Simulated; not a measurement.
# Energies of collinear orders in KCoF₃

KCoF₃ in the cubic space group Pm3̄m; a = 4.071 Å. Several collinear patterns were run to self-consistency, and a Heisenberg model was made from the exchange couplings of one of them. Level: PBEsol+U, with U = 3.5 eV on Co d.

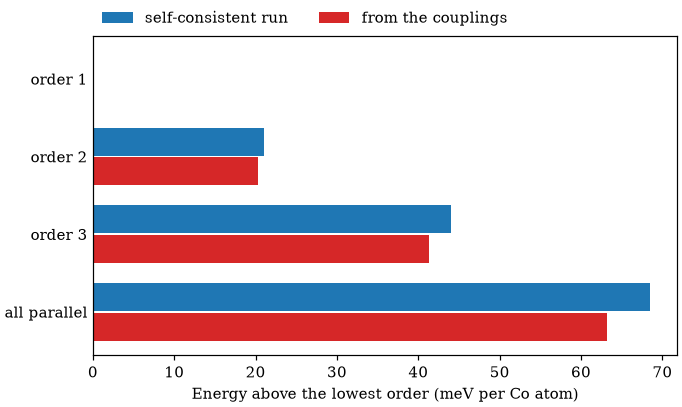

The table tells how many Co neighbours at a given distance are antiparallel, for the strongest couplings that tell these orders apart (J in meV). Turning one neighbour from parallel to antiparallel adds 2J to the energy per atom.

| order | of 6 at 4.07 Å (J = −5.27) | of 12 at 5.76 Å (J = −0.05) | self-consistent (meV) | from couplings (meV) |
| --- | --- | --- | --- | --- |
| order 1 | 6 | 0 | 0.00 | 0.00 |
| order 2 | 4 | 8 | 21.0 | 20.3 |
| order 3 | 2 | 8 | 44.0 | 41.4 |
| all parallel | 0 | 0 | 68.4 | 63.2 |

Of the four collinear orders, order 1 is lowest, 21.0 meV under order 2. By the couplings that comes mainly from the neighbours at 4.07 Å, of which 6 point the other way in order 1 and 4 in order 2. The parallel order costs the most, 68.4 meV. Other patterns weren't tried. The couplings were taken from small rotations of the moments in the lowest state alone, yet they place the other orders to within 5.19 meV. The measured Néel temperature is about 117 K (PMC9892507).

Values given without a source come from calculations.

Run times and hardware (PBEsol+U, spin-polarised, KCoF3, cutoff 420 eV), all on 8 threads of Arm Neoverse V1, shared host:

| run | atoms | k-mesh | wall time |
| --- | --- | --- | --- |
| SCF | 5 | 8×8×8 | 36 s |
| SCF | 10 | 4×8×8 | 8.6 s |
| SCF | 10 | 8×8×4 | 16 s |
| SCF | 10 | 8×4×8 | 23 s |
| SCF, exchange couplings and bands, from a saved state | 10 | 4×8×8 | 31 min |

Each time is that of one step. Some steps read the files of earlier runs, which need not all be listed here.
